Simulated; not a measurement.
# Geometry relaxation, with input and output: Mg12NO13 (part 1 of 4)

- system: Mg12NO13 (slab, 26 atoms in the cell)
- method: DFT PBE+D3(BJ), scalar-relativistic, plane waves, PAW, spin-polarised

The structure derives from an entry of the Crystallography Open Database. The input holds or restrains some coordinates. Forces given for the steps count only the free coordinates. It belongs to a series of runs on one base structure; here: 1 NO a cell, inverted, over a hollow Mg-Mg-Mg site. Figures and captions count atoms from 1; the log counts them from 0 in places.

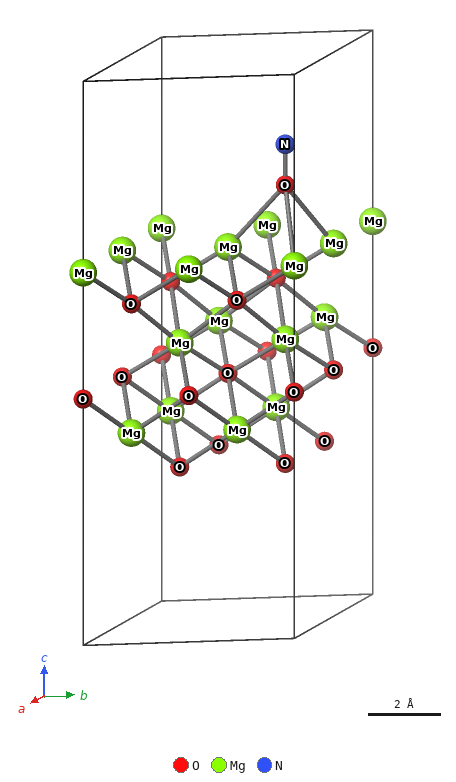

The input geometry (ball-and-stick view of the cell of the calculation, with the vacuum cut short, seen slightly off an axis). An atom can appear more than once, as a periodic image.

### Input file
```yaml
crystal:
  lattice:
    - [5.9506164676, 0.0, 0.0]
    - [-2.9753082338, 5.1533850291, 0.0]
    - [0.0, 0.0, 25.2333225003]
  atoms:
    - { symbol: O, position: [0.1666666667, 0.3333333333, 0.3170410873] }
    - { symbol: O, position: [0.1666666667, 0.8333333333, 0.3170410873] }
    - { symbol: O, position: [0.6666666667, 0.3333333333, 0.3170410873] }
    - { symbol: O, position: [0.6666666667, 0.8333333333, 0.3170410873] }
    - { symbol: Mg, position: [0.3333333333, 0.1666666667, 0.3651784065] }
    - { symbol: Mg, position: [0.3333333333, 0.6666666667, 0.3651784065] }
    - { symbol: Mg, position: [0.8333333333, 0.1666666667, 0.3651784065] }
    - { symbol: Mg, position: [0.8333333333, 0.6666666667, 0.3651784065] }
    - { symbol: O, position: [0.5, 0.5, 0.4133157257] }
    - { symbol: O, position: [0.5, 0.0, 0.4133157257] }
    - { symbol: O, position: [0.0, 0.5, 0.4133157257] }
    - { symbol: O, position: [0.0, 0.0, 0.4133157257] }
    - { symbol: Mg, position: [0.6666666667, 0.3333333333, 0.4576888204] }
    - { symbol: Mg, position: [0.6666666667, 0.8333333333, 0.4576888204] }
    - { symbol: Mg, position: [0.1666666667, 0.3333333333, 0.4576888204] }
    - { symbol: Mg, position: [0.1666666667, 0.8333333333, 0.4576888204] }
    - { symbol: O, position: [0.8333333333, 0.6666666667, 0.5115671064] }
    - { symbol: O, position: [0.8333333333, 0.1666666667, 0.5115671064] }
    - { symbol: O, position: [0.3333333333, 0.6666666667, 0.5115671064] }
    - { symbol: O, position: [0.3333333333, 0.1666666667, 0.5115671064] }
    - { symbol: Mg, position: [0.0, 0.5, 0.5565427395] }
    - { symbol: Mg, position: [0.0, 0.0, 0.5565427395] }
    - { symbol: Mg, position: [0.5, 0.5, 0.5565427395] }
    - { symbol: Mg, position: [0.5, 0.0, 0.5565427395] }
    - { symbol: "N", position: [0.6666666667, 0.8333333333, 0.678603558], spin: 1.0 }
    - { symbol: O, position: [0.6666666667, 0.8333333333, 0.6326326004] }
basis:
  ecutwfc: 420
kpoints:
  mp_grid: { grid: [3, 3, 1] }
hamiltonian:
  xc: pbe
  dispersion: d3bj
scf:
  occupations: { method: gaussian, width: 0.05 }
output:
  forces: true
  eigenvalues: true
  populations: true
  write_density: true
  write_potential: true
  elf: true
  volumetric_format: npy
magnetization:
  spin_polarized: true
relax:
  adjacent_minimum: "off"
  f_tol: 0.04
  max_steps: 100
  constraints: [{ sites: [0, 1, 2, 3, 4, 5, 6, 7, 8, 9, 10, 11] }]
efield:
  axis: 3
  dipole_correction: true
  ramp_width: 0.04
```

Command:
```bash
dft run input.yaml --threads 4 --pin off --max-ram 12288MiB --backend cpu --events-out ev --progress --plain --runs-dir out
```

### The program's output
```
Engine: dft, x86_64-unknown-linux-gnu
Pseudopotentials: kind: paw
Pseudopotential: O, paw, valence charge 6, recommended cutoff 420 eV (normal), O.paw
Pseudopotential: Mg, paw, valence charge 10, recommended cutoff 420 eV (normal), Mg.paw
Pseudopotential: N, paw, valence charge 5, recommended cutoff 420 eV (normal), N.paw
Functional definition: PBE
  parameter kappa = 0.804
  parameter beta = 0.06672455060314922
  exchange = pbe_x(kappa = kappa, mu = beta*pi^2/3)
  correlation = pbe_c(beta = beta)
Crystal: 26 atoms, lattice volume = 773.800 Å³
Basis set: ecut = 420 eV, 15133 PW (Γ), exchange–correlation on 80×80×360 points (8 copies of the dense FFT grid, shifted against one another)
Bands: 128, of which v1, the nominal top of the filled ones, is band 102 counted from 1 (101 counted from 0)
Symmetry: 6 space group operations
k-points: 3 of 9 (time reversal used)
Non-local potential: O, projectors of the file, l = 0: 2, l = 1: 2, l = 2: 1
Non-local potential: Mg, projectors of the file, l = 0: 3, l = 1: 2, l = 2: 1
Non-local potential: N, projectors of the file, l = 0: 2, l = 1: 2, l = 2: 1
PAW form: soft (Blöchl's): semilocal exchange-correlation on the pseudo side does not see the compensation charge
PAW one-centre angular grid: O, 110 points (default); XC on 64 Gauss nodes
PAW one-centre angular grid: Mg, 110 points (default); XC on 64 Gauss nodes
PAW one-centre angular grid: N, 110 points (default); XC on 64 Gauss nodes
Initial density: superposition of atomic densities (neutral atoms: chi_scale 0, normalization atom)
Starting moments: Σ|m| = 1 μB on 1 of 26 sites
Initial wavefunctions: pseudopotential atomic-orbital guess
Functional: x = pbe(κ = 0.804, μ = 0.2195149727645171), c = pbe(β = 0.06672455060314922)
SCF iter   1: F=—  HF=-30895.460858 eV  |F-HF|=—  |Δ(HF+E_count)|=         —  Δρ=5.17e-2 (↑5.17e-2 ↓4.98e-2)  dr2=2.66e2  dr2_m=3.90e-1  M=0.384 μB ∫|m|=0.631 μB  β_m=0.30  ethr=3.10e-3  p=-0.000 e·Å  D=-2.84e-6 V/Å  ΔV_dip=0.00 eV  dr2_dipole=9.58e1  V_vac-E_F(+/−)=6.75/6.75 eV  ⟨swp⟩=10.2  Hψ=3968  notcnv=0  defer=63
efield: sawtooth ramp at fractional position 0.9778 (placed from the atoms, in the widest stretch of the axis that holds none; the zero of the levels goes with the place), width 0.0400; the density the first Hamiltonian is built on has a dipole p = -0.000 e·Å; the dipole correction subtracts the counter field D = -2.84e-6 V/Å, which shifts the + side's vacuum level by +0.00 eV against the − side's; the planar-averaged density in the ramp window peaks in size at 3.4e-6 e/Å³
preconditioner: auto → Resta (q_TF=auto, 2.183 Å⁻¹)  ε∞=2.0  [insulator: Δε(μ)=0.059 eV  Ē_g=12.227 eV  σ=0.050 eV  W_gap=0.58  n_scr=136 (ndim 8)  ℏωp=12.0 eV  f_vac=0.599  D(μ)=10.47/eV (n_scr^D=54)  ε∞_Penn≈2.0  vacuum switching on, ρ_ref=1.1e-2 e/Å³]
spin=Collinear: Resta preconditioning applied to the charge; magnetization (m = ρ↑ − ρ↓) channel mixes plain (no charge-response kernel on spin).
SCF iter   2: F=—  HF=-31206.112430 eV  |F-HF|=—  |Δ(HF+E_count)|=    3.11e2  Δρ=1.33e-1 (↑1.30e-1 ↓1.33e-1)  dr2=1.17e4  dr2_m=2.73e-1  M=0.065 μB ∫|m|=0.323 μB  β_m=0.30  ethr=3.10e-3  p=4.613 e·Å  D=1.08e0 V/Å  ΔV_dip=-27.22 eV  dr2_dipole=1.10e4  V_vac-E_F(+/−)=-5.74/21.48 eV  ⟨swp⟩=20.3  Hψ=5538  notcnv=0  defer=132  κ⁻¹=1.0e0(r=1)
preconditioner: auto → LDOS  [metal: Δε(μ)=0.023 eV  Ē_g=13.382 eV  σ=0.050 eV  W_gap=0.25  n_scr=136 (ndim 8)  ℏωp=13.0 eV  f_vac=0.605  D(μ)=28.13/eV (n_scr^D=242)]
spin=Collinear: LDOS preconditioning applied to the charge; magnetization (m = ρ↑ − ρ↓) channel mixes plain (no charge-response kernel on spin).
SCF iter   3: F=—  HF=-30868.859635 eV  |F-HF|=—  |Δ(HF+E_count)|=    3.37e2  Δρ=3.32e-2 (↑3.32e-2 ↓2.68e-2)  dr2=3.49e1  dr2_m=6.58e-1  M=1.501 μB ∫|m|=1.512 μB  β_m=1.00  ethr=3.10e-3  p=0.530 e·Å  D=1.24e-1 V/Å  ΔV_dip=-3.13 eV  dr2_dipole=9.65e-1  V_vac-E_F(+/−)=6.88/10.02 eV  ⟨swp⟩=9.0  Hψ=2855  notcnv=0  defer=112  κ⁻¹=5.6e-4(r=2)
SCF iter   4: F=—  HF=-30863.881071 eV  |F-HF|=—  |Δ(HF+E_count)|=    4.98e0  Δρ=1.94e-2 (↑1.94e-2 ↓1.33e-2)  dr2=1.33e1  dr2_m=2.02e-1  M=1.603 μB ∫|m|=1.962 μB  β_m=1.00  ethr=3.10e-3  p=0.376 e·Å  D=8.80e-2 V/Å  ΔV_dip=-2.22 eV  dr2_dipole=5.28e-1  V_vac-E_F(+/−)=7.80/10.04 eV  ⟨swp⟩=3.5  Hψ=1250  notcnv=0  defer=122  κ⁻¹=1.6e-4(r=3)
SCF iter   5: F=—  HF=-30862.037666 eV  |F-HF|=—  |Δ(HF+E_count)|=    1.84e0  Δρ=9.87e-3 (↑9.87e-3 ↓7.38e-3)  dr2=4.22e0  dr2_m=4.41e-2  M=1.635 μB ∫|m|=1.980 μB  β_m=1.00  ethr=3.10e-3  p=0.161 e·Å  D=3.76e-2 V/Å  ΔV_dip=-0.95 eV  dr2_dipole=7.79e-1  V_vac-E_F(+/−)=9.14/10.11 eV  ⟨swp⟩=3.0  Hψ=1218  notcnv=0  defer=122  κ⁻¹=2.1e-5(r=4)
SCF iter   6: F=—  HF=-30862.134364 eV  |F-HF|=—  |Δ(HF+E_count)|=   9.67e-2  Δρ=2.45e-2 (↑2.45e-2 ↓9.82e-3)  dr2=3.89e1  dr2_m=9.86e-1  M=0.377 μB ∫|m|=0.550 μB  β_m=0.30  ethr=2.08e-3  p=0.004 e·Å  D=9.89e-4 V/Å  ΔV_dip=-0.02 eV  dr2_dipole=2.18e1  V_vac-E_F(+/−)=9.97/10.02 eV  ⟨swp⟩=3.8  Hψ=1146  notcnv=0  defer=122  κ⁻¹=9.0e-6(r=5)
SCF iter   7: F=—  HF=-30861.860577 eV  |F-HF|=—  |Δ(HF+E_count)|=   2.74e-1  Δρ=1.09e-2 (↑1.09e-2 ↓9.56e-3)  dr2=1.86e1  dr2_m=1.21e-1  M=1.828 μB ∫|m|=2.054 μB  β_m=1.00  ethr=2.08e-3  p=0.123 e·Å  D=2.87e-2 V/Å  ΔV_dip=-0.72 eV  dr2_dipole=5.49e0  V_vac-E_F(+/−)=9.34/10.09 eV  ⟨swp⟩=2.8  Hψ=1048  notcnv=0  defer=124  κ⁻¹=8.6e-6(r=6)
SCF iter   8: F=—  HF=-30861.612505 eV  |F-HF|=—  |Δ(HF+E_count)|=   2.48e-1  Δρ=7.36e-3 (↑3.81e-3 ↓7.36e-3)  dr2=3.61e0  dr2_m=8.09e-2  M=1.654 μB ∫|m|=2.494 μB  β_m=0.30  ethr=2.08e-3  p=0.122 e·Å  D=2.84e-2 V/Å  ΔV_dip=-0.72 eV  dr2_dipole=3.76e-1  V_vac-E_F(+/−)=9.36/10.10 eV  ⟨swp⟩=4.3  Hψ=918  notcnv=0  defer=112  κ⁻¹=2.4e-7(r=7)
SCF iter   9: F=—  HF=-30861.657851 eV  |F-HF|=—  |Δ(HF+E_count)|=   4.53e-2  Δρ=8.59e-3 (↑3.92e-3 ↓8.59e-3)  dr2=3.05e0  dr2_m=1.73e-1  M=2.035 μB ∫|m|=2.945 μB  β_m=1.20  ethr=1.78e-3  p=0.113 e·Å  D=2.63e-2 V/Å  ΔV_dip=-0.66 eV  dr2_dipole=2.27e-1  V_vac-E_F(+/−)=9.40/10.09 eV  ⟨swp⟩=1.0  Hψ=769  notcnv=0  defer=112
Mixer restart at iter 9: flushing history
spin-set hold released at iteration 9 (site moments contracting): the magnetisation degrees of freedom join the quasi-Newton model from the next iteration; the mixer history was flushed
SCF iter  10: F=—  HF=-30861.557920 eV  |F-HF|=—  |Δ(HF+E_count)|=   9.99e-2  Δρ=4.78e-3 (↑4.24e-3 ↓4.78e-3)  dr2=6.55e-1  dr2_m=8.38e-2  M=2.834 μB ∫|m|=3.705 μB  β_m=0.47  ethr=1.50e-3  p=0.331 e·Å  D=7.74e-2 V/Å  ΔV_dip=-1.95 eV  dr2_dipole=1.51e-2  V_vac-E_F(+/−)=8.07/10.04 eV  ⟨swp⟩=2.2  Hψ=747  notcnv=0  defer=112
density mixer auto → msr1: a metal under ldos (density of states about μ 1.50 of a free-electron gas's, 136 screened modes)
SCF iter  11: F=—  HF=-30861.652796 eV  |F-HF|=—  |Δ(HF+E_count)|=   9.49e-2  Δρ=8.81e-3 (↑8.81e-3 ↓5.73e-3)  dr2=8.26e-1  dr2_m=3.50e-1  M=4.426 μB ∫|m|=4.842 μB  β_m=0.70  ethr=3.22e-4  p=0.626 e·Å  D=1.46e-1 V/Å  ΔV_dip=-3.69 eV  dr2_dipole=2.94e-1  V_vac-E_F(+/−)=6.27/9.97 eV  ⟨swp⟩=3.5  Hψ=1195  notcnv=0  defer=117
SCF iter  12: F=-30860.208531 eV  HF=-30862.032964 eV  |F-HF|=1.82e0  |Δ(HF+E_count)|=   3.80e-1  Δρ=5.44e-3 (↑3.80e-3 ↓5.44e-3)  dr2=1.58e0  dr2_m=1.04e-1  M=4.568 μB ∫|m|=5.561 μB  β_m=0.43  ethr=3.22e-4  p=0.787 e·Å  D=1.84e-1 V/Å  ΔV_dip=-4.65 eV  dr2_dipole=3.78e-1  V_vac-E_F(+/−)=5.09/9.74 eV  ⟨swp⟩=3.3  Hψ=1001  notcnv=0  defer=118
SCF iter  13: F=-30860.597201 eV  HF=-30861.987833 eV  |F-HF|=1.39e0  |Δ(HF+E_count)|=   4.51e-2  Δρ=7.19e-3 (↑7.19e-3 ↓2.07e-3)  dr2=1.13e0  dr2_m=1.16e-1  M=5.077 μB ∫|m|=5.689 μB  β_m=0.54  ethr=3.22e-4  p=0.704 e·Å  D=1.65e-1 V/Å  ΔV_dip=-4.15 eV  dr2_dipole=3.56e-1  V_vac-E_F(+/−)=5.32/9.48 eV  ⟨swp⟩=5.3  Hψ=1407  notcnv=0  defer=116
SCF iter  14: F=-30851.731707 eV  HF=-30861.850511 eV  |F-HF|=1.01e1  |Δ(HF+E_count)|=   1.37e-1  Δρ=9.20e-3 (↑9.20e-3 ↓1.90e-3)  dr2=6.86e0  dr2_m=1.50e-1  M=5.430 μB ∫|m|=6.395 μB  β_m=0.54  ethr=3.22e-4  p=0.839 e·Å  D=1.96e-1 V/Å  ΔV_dip=-4.95 eV  dr2_dipole=3.43e0  V_vac-E_F(+/−)=4.36/9.31 eV  ⟨swp⟩=4.0  Hψ=980  notcnv=0  defer=115  recentre
SCF iter  15: F=-30861.585216 eV  HF=-30862.005320 eV  |F-HF|=4.20e-1  |Δ(HF+E_count)|=   1.55e-1  Δρ=2.31e-3 (↑2.31e-3 ↓1.14e-3)  dr2=3.21e-1  dr2_m=6.56e-3  M=4.674 μB ∫|m|=5.544 μB  β_m=0.68  ethr=3.22e-4  p=0.753 e·Å  D=1.76e-1 V/Å  ΔV_dip=-4.44 eV  dr2_dipole=1.17e-1  V_vac-E_F(+/−)=5.16/9.61 eV  ⟨swp⟩=4.2  Hψ=1119  notcnv=0  defer=110
SCF iter  16: F=-30861.168083 eV  HF=-30862.013518 eV  |F-HF|=8.45e-1  |Δ(HF+E_count)|=   8.20e-3  Δρ=2.08e-3 (↑1.91e-3 ↓2.08e-3)  dr2=6.01e-1  dr2_m=1.03e-2  M=4.586 μB ∫|m|=5.714 μB  β_m=0.84  ethr=1.58e-4  p=0.779 e·Å  D=1.82e-1 V/Å  ΔV_dip=-4.60 eV  dr2_dipole=2.65e-1  V_vac-E_F(+/−)=5.05/9.64 eV  ⟨swp⟩=2.5  Hψ=763  notcnv=0  defer=110
SCF iter  17: F=-30861.358061 eV  HF=-30862.012699 eV  |F-HF|=6.55e-1  |Δ(HF+E_count)|=   8.19e-4  Δρ=4.70e-3 (↑2.84e-3 ↓4.70e-3)  dr2=6.10e-1  dr2_m=4.20e-2  M=4.818 μB ∫|m|=5.065 μB  β_m=0.91  ethr=1.58e-4  p=0.762 e·Å  D=1.78e-1 V/Å  ΔV_dip=-4.49 eV  dr2_dipole=1.06e-1  V_vac-E_F(+/−)=5.00/9.50 eV  ⟨swp⟩=3.0  Hψ=958  notcnv=0  defer=110
SCF iter  18: F=-30861.717015 eV  HF=-30862.015809 eV  |F-HF|=2.99e-1  |Δ(HF+E_count)|=   3.11e-3  Δρ=5.49e-3 (↑1.02e-3 ↓5.49e-3)  dr2=3.28e-1  dr2_m=6.84e-2  M=4.562 μB ∫|m|=5.455 μB  β_m=0.65  ethr=1.58e-4  p=0.783 e·Å  D=1.83e-1 V/Å  ΔV_dip=-4.62 eV  dr2_dipole=2.99e-2  V_vac-E_F(+/−)=5.01/9.63 eV  ⟨swp⟩=2.8  Hψ=1097  notcnv=0  defer=111
SCF iter  19: F=-30861.799940 eV  HF=-30862.015912 eV  |F-HF|=2.16e-1  |Δ(HF+E_count)|=   1.03e-4  Δρ=4.02e-3 (↑5.17e-4 ↓4.02e-3)  dr2=2.20e-1  dr2_m=3.36e-2  M=4.561 μB ∫|m|=5.431 μB  β_m=0.83  ethr=1.58e-4  p=0.783 e·Å  D=1.83e-1 V/Å  ΔV_dip=-4.62 eV  dr2_dipole=2.70e-2  V_vac-E_F(+/−)=5.02/9.64 eV  ⟨swp⟩=1.3  Hψ=662  notcnv=0  defer=111
SCF iter  20: F=-30861.987494 eV  HF=-30862.010383 eV  |F-HF|=2.29e-2  |Δ(HF+E_count)|=   5.53e-3  Δρ=4.16e-4 (↑2.00e-4 ↓4.16e-4)  dr2=1.67e-2  dr2_m=4.11e-4  M=4.559 μB ∫|m|=5.360 μB  β_m=0.84  ethr=1.08e-4  p=0.782 e·Å  D=1.83e-1 V/Å  ΔV_dip=-4.62 eV  dr2_dipole=7.27e-3  V_vac-E_F(+/−)=5.03/9.64 eV  ⟨swp⟩=1.7  Hψ=710  notcnv=0  defer=111
SCF iter  21: F=-30862.005944 eV  HF=-30862.010296 eV  |F-HF|=4.35e-3  |Δ(HF+E_count)|=   8.66e-5  Δρ=1.70e-4 (↑1.06e-4 ↓1.70e-4)  dr2=3.16e-3  dr2_m=7.67e-5  M=4.557 μB ∫|m|=5.329 μB  β_m=0.84  ethr=8.23e-6  p=0.782 e·Å  D=1.83e-1 V/Å  ΔV_dip=-4.61 eV  dr2_dipole=1.46e-3  V_vac-E_F(+/−)=5.03/9.65 eV  ⟨swp⟩=2.3  Hψ=922  notcnv=0  defer=111
SCF iter  22: F=-30862.008411 eV  HF=-30862.010315 eV  |F-HF|=1.90e-3  |Δ(HF+E_count)|=   1.88e-5  Δρ=1.16e-4 (↑5.09e-5 ↓1.16e-4)  dr2=1.37e-3  dr2_m=2.74e-5  M=4.556 μB ∫|m|=5.322 μB  β_m=0.85  ethr=1.56e-6  p=0.780 e·Å  D=1.82e-1 V/Å  ΔV_dip=-4.60 eV  dr2_dipole=6.18e-4  V_vac-E_F(+/−)=5.04/9.64 eV  ⟨swp⟩=1.8  Hψ=798  notcnv=0  defer=111
SCF iter  23: F=-30862.010237 eV  HF=-30862.010310 eV  |F-HF|=7.28e-5  |Δ(HF+E_count)|=   5.00e-6  Δρ=3.36e-5 (↑2.35e-5 ↓3.36e-5)  dr2=6.94e-5  dr2_m=1.15e-6  M=4.556 μB ∫|m|=5.308 μB  β_m=0.92  ethr=6.77e-7  p=0.779 e·Å  D=1.82e-1 V/Å  ΔV_dip=-4.60 eV  dr2_dipole=1.92e-5  V_vac-E_F(+/−)=5.05/9.64 eV  ⟨swp⟩=1.2  Hψ=673  notcnv=0  defer=111
SCF iter  24: F=-30862.010294 eV  HF=-30862.010313 eV  |F-HF|=1.88e-5  |Δ(HF+E_count)|=   3.22e-6  Δρ=2.52e-5 (↑1.57e-5 ↓2.52e-5)  dr2=2.23e-5  dr2_m=1.30e-6  M=4.556 μB ∫|m|=5.304 μB  ethr=1.97e-8  p=0.779 e·Å  D=1.82e-1 V/Å  ΔV_dip=-4.60 eV  dr2_dipole=4.37e-6  V_vac-E_F(+/−)=5.05/9.64 eV  ⟨swp⟩=36.2  Hψ=9947  notcnv=0
at 2 of the mixer's solves, the last at iteration 16, it left a direction of its history that read negative out of its fit and stepped the other way along it
SCF 1 converged in 24 iterations: F = -30862.010294 eV  dr2 = 2.23e-5
  Residual-converged pass: ⟨swp⟩=1.2  Hψ=793  notcnv=0  max |occ|·‖R‖ = 6.9e-9 eV (tolerance 1.0e-8 eV)  dr2=2.23e-5  dr2_m=1.30e-6  dr2_onsite=4.93e-7  max |Δocc| = 1.8e-11
  greatest PAW one-centre occupation: 1.000 electrons in one spin orbital (limit 2), on the Mg atom at site 13 (counted from 0), in its partial waves of l = 0
```

The PBE+D3(BJ) relaxation behind this (26 atoms in its input) took 2.6 min of wall time on 4 threads of AMD EPYC 7R13 (Zen 3), with a peak memory of 2.3 GiB. The host was shared with other jobs. The program was a development build.
